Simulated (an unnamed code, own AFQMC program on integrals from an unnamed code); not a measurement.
# CH2Si (triplet): quantum Monte Carlo beside coupled cluster at distance Si1–C2 = 1.954 Å, cc-pVDZ, part 2 of 2

unnamed code, Gaussian basis, and an in-house AFQMC program on its integrals; all values are calculated; cc-pVDZ, frozen cores.

**9. CCSDT(Q) on UHF**

The input, in.yaml:

```yaml
crystal:
  periodic: [false, false, false]
  atoms:
    - {symbol: Si, position_ang: [0.000000, 0.000000, 0.515651]}
    - {symbol: C, position_ang: [0.000000, 0.000000, -1.438349]}
    - {symbol: H, position_ang: [0.000000, 1.212489, 1.385627]}
    - {symbol: H, position_ang: [0.000000, -1.212489, 1.385627]}
basis:
  gaussian: {orbitals: cc-pVDZ}
magnetization: {spin_polarized: true, initial_magnetization: 2}
correlation: {method: ccsdt_q, electrons: outside_noble_gas}
```

Launch:

```sh
> dft run in.yaml --threads 1 --pin off --events-out ev --progress --plain --max-ram 1382MiB
```

Log (excerpt; [...] marks lines left out):

```text
Functional definition: HF
  name "HF"
  cite "Fock, Z. Phys. 61, 126 (1930) doi:10.1007/BF01340294"
  parent pbe
[...]
785 factors; integrals over basis functions are off by at most 2.5e-7 eV
[...]
mean field -8919.10324970 eV, -327.7709988412 hartree, gradient 2.1e-6 eV, S^2 2.790361; 19 other end points of the search recorded, 0 dependent functions left out
determinant -8919.10324970 eV, -327.7709988412 hartree, with singles and doubles -8924.26421054 eV, -327.9606606537 hartree
determinant -8918.79673025 eV, -327.7597344592 hartree, with singles and doubles -8924.58584224 eV, -327.9724804009 hartree
determinant -8918.79326944 eV, -327.7596072767 hartree, with singles and doubles -8924.60767402 eV, -327.9732827038 hartree
determinant -8918.46995064 eV, -327.7477255299 hartree, with singles and doubles -8924.43150870 eV, -327.9668087476 hartree
[...]
determinant -8918.79673025 eV, -327.7597344592 hartree, with singles and doubles -8924.60337419 eV, -327.9731246880 hartree
determinant -8918.79326944 eV, -327.7596072767 hartree, with singles and doubles -8924.60808396 eV, -327.9732977688 hartree
determinant -8918.46995064 eV, -327.7477255299 hartree, with singles and doubles -8924.57005600 eV, -327.9719002672 hartree
6 core orbitals not correlated: weight in the atoms' cores, before any rotation towards them, 1.000 or more for the frozen orbitals, at most 0.000 for the correlated occupied ones
reference -8918.79326944 eV, -327.7596072767 hartree; 6, 4 occupied and 30, 32 virtual orbitals, 785 factors
second order -4.71702610 eV of doubles, -0.00000000 eV of singles
cycle   1  -5.44969153 eV  change   -7.3e-1 eV  update   8.8e-2
[...]
cycle  18  -6.07756029 eV  change    3.6e-7 eV  update   6.5e-7
perturbative correction -0.01651794 eV, -0.0006070231 hartree
Total energy: -8924.88734767 eV, -327.9835605211 hartree
```

Wall time 36 s (1 thread of Intel Xeon Platinum 8259CL at 2.50GHz (Skylake/Cascade Lake), shared host).

From the report: ⟨S²⟩ of the determinant 2.016 (pure triplet: 2.00); correlation -6.0941 eV; T1 0.028; largest double amplitude 0.09.

**10. Phaseless AFQMC, CISD trial on UHF**

It reads the integrals that the CCSD(T) run on this determinant wrote.

Launch:

```sh
> afqmc ham --method phaseless --trial cisd --walkers 60 --populations 1 --least-time 40 --time-step 0.005 --steps-per-block 50 --equilibration-blocks 28 --max-blocks 300 --target-error 0.00038 --factor-cut 1e-05 --start spin_pure --seed 8228 --release-times 0.24,0.51,0.99,1.62,2.4 --release-step 0.03 --release-every 4 --taylor-order 6
```

Log:

```text
orbitals 36  electrons 6 4  factors 265 of 402
reference energy -327.75960559 Eh
CCSD correlation -0.21369018 Eh in 12 cycles, weight of the determinant in the CISD state 0.8666
energy of the start -327.972714 Eh
 block  time / (1/Eh)  mean weight  energy / Eh
     1     0.250  0.9994  -327.969949
     2     0.500  1.0007  -327.971862
     3     0.750  1.0004  -327.973107
     4     1.000  1.0007  -327.973849
     5     1.250  0.9970  -327.976186
     6     1.500  1.0032  -327.977411
     7     1.750  1.0006  -327.983441
     8     2.000  1.0006  -327.985215
     9     2.250  0.9984  -327.981381
    10     2.500  0.9987  -327.982333
    17     4.250  0.9986  -327.989870
    25     6.250  1.0005  -327.987006
    33     8.250  1.0010  -327.982271
    41    10.250  1.0005  -327.976514
    49    12.250  0.9986  -327.977374
    57    14.250  1.0020  -327.983249
    65    16.250  0.9991  -327.981580
    73    18.250  0.9985  -327.996869
    81    20.250  0.9992  -327.978261
    89    22.250  0.9982  -327.977816
    97    24.250  0.9992  -327.979737
   105    26.250  1.0025  -327.977766
   113    28.250  1.0012  -327.981311
   121    30.250  1.0015  -327.978862
   129    32.250  1.0001  -327.982044
   137    34.250  1.0033  -327.979036
   145    36.250  1.0001  -327.983512
   153    38.250  0.9995  -327.979182
   161    40.250  0.9998  -327.976786
   169    42.250  0.9986  -327.987787
   177    44.250  0.9986  -327.983628
   185    46.250  0.9982  -327.985095
   193    48.250  0.9998  -327.985494
   201    50.250  1.0003  -327.982670
   209    52.250  0.9984  -327.979708
   217    54.250  1.0005  -327.980140
   225    56.250  1.0008  -327.976999
   233    58.250  1.0003  -327.983503
   241    60.250  0.9995  -327.976486
   249    62.250  0.9994  -327.979046
   257    64.250  0.9989  -327.991530
   265    66.250  1.0000  -327.979575
   273    68.250  0.9995  -327.984466
   281    70.250  0.9970  -327.982291
   289    72.250  1.0005  -327.979512
   297    74.250  1.0014  -327.983961
   305    76.250  1.0021  -327.984357
   313    78.250  0.9989  -327.982158
   321    80.250  0.9992  -327.986038
blocks merged  error / Eh  count
     1  0.000251  300
     2  0.000304  150
     4  0.000363  75
     8  0.000398  37
    16  0.000340  18
    32  0.000282  9
released: time / (1/Eh)  energy / Eh  error  mean overlap
  0.24  -327.982815  0.000348  0.9987
  0.51  -327.983358  0.000433  0.9917
  0.99  -327.983287  0.000501  0.9989
  1.62  -327.984123  0.000592  0.9885
  2.40  -327.983338  0.000569  1.0183
energy -327.982484 +/- 0.000398 Eh
```

Energy -8924.8580 ± 0.0108 eV. Caveats: constraint bias not in the error.

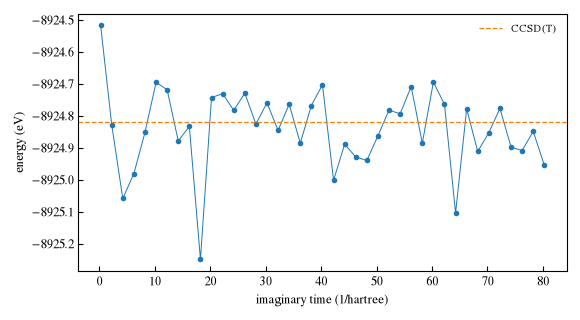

Block energies along the walk.

**11. Phaseless AFQMC, single-determinant trial on UHF**

It reads the integrals that the CCSD(T) run on this determinant wrote.

Launch:

```sh
> afqmc ham --method phaseless --trial hf --walkers 120 --populations 1 --least-time 40 --time-step 0.005 --steps-per-block 20 --equilibration-blocks 112 --max-blocks 600 --target-error 0.00114 --factor-cut 1e-05 --start spin_pure --seed 6629 --taylor-order 6
```

Log:

```text
orbitals 36  electrons 6 4  factors 265 of 402
reference energy -327.75960559 Eh
CCSD correlation -0.21369018 Eh in 12 cycles, weight of the determinant in the CISD state 0.8666
energy of the start -327.759870 Eh
 block  time / (1/Eh)  mean weight  energy / Eh
     1     0.100  1.0014  -327.794193
     2     0.200  1.0028  -327.826328
     3     0.300  1.0004  -327.853522
     4     0.400  1.0018  -327.875818
     5     0.500  1.0007  -327.904382
     6     0.600  1.0014  -327.919470
     7     0.700  0.9995  -327.922371
     8     0.800  1.0004  -327.934484
     9     0.900  1.0004  -327.945194
    10     1.000  1.0020  -327.948683
    18     1.800  1.0001  -327.956086
    35     3.500  1.0013  -327.968397
    52     5.200  0.9981  -327.960060
    69     6.900  1.0001  -327.965695
    86     8.600  0.9994  -327.968559
   103    10.300  1.0010  -327.961745
   120    12.000  0.9988  -327.967424
   137    13.700  1.0001  -327.989199
   154    15.400  1.0012  -327.964650
   171    17.100  1.0027  -327.968376
   188    18.800  1.0010  -327.985840
   205    20.500  1.0005  -328.000024
   222    22.200  0.9982  -327.985440
   239    23.900  1.0001  -327.964183
   256    25.600  1.0009  -328.000092
   273    27.300  1.0009  -327.988947
   290    29.000  0.9999  -327.967863
   307    30.700  1.0022  -327.961495
   324    32.400  1.0002  -327.973944
   341    34.100  0.9999  -327.974986
   358    35.800  1.0003  -327.964569
   375    37.500  1.0007  -327.974507
   392    39.200  1.0008  -327.962447
   409    40.900  1.0002  -327.969809
   426    42.600  0.9996  -327.966899
   443    44.300  1.0009  -327.982187
   460    46.000  0.9992  -327.987469
   477    47.700  0.9978  -327.988015
   494    49.400  1.0009  -327.975283
   511    51.100  0.9999  -327.976220
   528    52.800  1.0016  -328.019804
   545    54.500  0.9969  -328.005257
   562    56.200  1.0003  -327.937274
   579    57.900  0.9997  -327.968820
   596    59.600  0.9986  -327.974202
   613    61.300  1.0003  -327.955844
   630    63.000  1.0015  -327.979247
   647    64.700  1.0008  -327.977252
   664    66.400  0.9999  -327.985831
   681    68.100  1.0002  -327.966221
   698    69.800  1.0007  -327.987144
blocks merged  error / Eh  count
     1  0.000637  600
     2  0.000849  300
     4  0.001114  150
     8  0.001404  75
    16  0.001775  37
    32  0.002054  18
    64  0.001894  9
energy -327.977757 +/- 0.002054 Eh
```

Energy -8924.7294 ± 0.0559 eV. Caveats: constraint bias not in the error; error above the target.

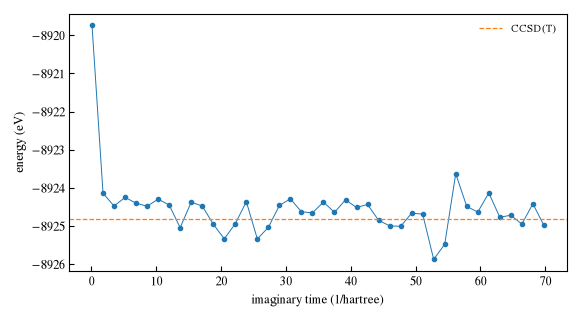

Block energies along the walk.

**12. Free-projection AFQMC, CISD trial on UHF**

It reads the integrals that the CCSD(T) run on this determinant wrote.

Launch:

```sh
> afqmc ham --method free --trial cisd --walkers 60 --time-step 0.03 --max-blocks 80 --target-error 0.00038 --factor-cut 1e-05 --seed 1205 --times 0,0.21,0.42,0.81,1.2,1.8,2.4,3 --taylor-order 8
```

Log:

```text
orbitals 36  electrons 6 4  factors 265 of 402
reference energy -327.75960559 Eh
CCSD correlation -0.21369018 Eh in 12 cycles, weight of the determinant in the CISD state 0.8666
repeat  energy at the last time / Eh  error
    10  -327.984859  0.000880
    20  -327.984062  0.000674
    30  -327.983957  0.000594
    40  -327.984494  0.000592
    50  -327.984722  0.000494
    60  -327.984740  0.000454
    70  -327.984687  0.000416
    80  -327.984688  0.000388
time / (1/Eh)  energy / Eh  error  mean overlap
  0.00  -327.973410  0.000142  1.1541
  0.21  -327.977213  0.000202  1.1501
  0.42  -327.979582  0.000220  1.1389
  0.81  -327.981442  0.000238  1.1388
  1.20  -327.981918  0.000311  1.1496
  1.80  -327.983028  0.000311  1.1391
  2.40  -327.984203  0.000356  1.1083
  3.00  -327.984688  0.000388  1.0844
energy -327.984688 +/- 0.000388 Eh
```

Energy -8924.9180 ± 0.0106 eV. The run doesn't count as converged. Caveats: remainder of the start not in the error; start not forgotten.

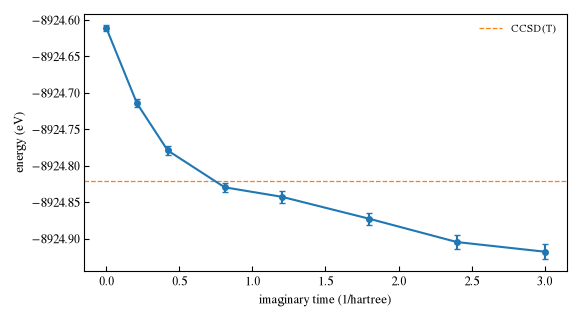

Energy against projection time, with error bars.

**13. AFQMC on the ladder**

On the UHF determinant, counted from CCSDT(Q) (a yardstick, not exact):

| level | energy (eV) | from CCSDT(Q) (kcal/mol) | statistical error (kcal/mol) |
| --- | --- | --- | --- |
| HF | -8918.7932 | +140.53 |  |
| MP2 | -8923.5102 | +31.76 |  |
| CCSD | -8924.6080 | +6.44 |  |
| CCSD(T) | -8924.8211 | +1.53 |  |
| CCSDT(Q) | -8924.8873 | 0.00 |  |
| Phaseless AFQMC, CISD trial, step 0.005, 60 walkers | -8924.8580 | +0.68 | 0.25 |
| Phaseless AFQMC, single-determinant trial, step 0.005, 120 walkers | -8924.7294 | +3.64 | 1.29 |

The functionals' totals stand on their own zeros and serve differences with other points: PBE -8935.040 eV; r2SCAN -8939.194 eV; PBE0 -8935.854 eV; B3LYP -8941.201 eV; wB97M-V -8939.342 eV; B2PLYP -8935.876 eV.

**14. Outcome**

What follows sums up all 2 parts.

```
                                                      quantity                  value
                                  CCSD(T) on UHF from CCSDT(Q)         +1.53 kcal/mol
              Phaseless AFQMC, CISD trial on UHF from CCSDT(Q)  +0.68 ± 0.25 kcal/mol
Phaseless AFQMC, single-determinant trial on UHF from CCSDT(Q)  +3.64 ± 1.29 kcal/mol
```

**Reading.** On UHF the phaseless walk with the CISD trial lies +0.68 kcal/mol from CCSDT(Q), within three error bars. Error bars are statistical and leave out the constraint, the time step and what remains of the start.
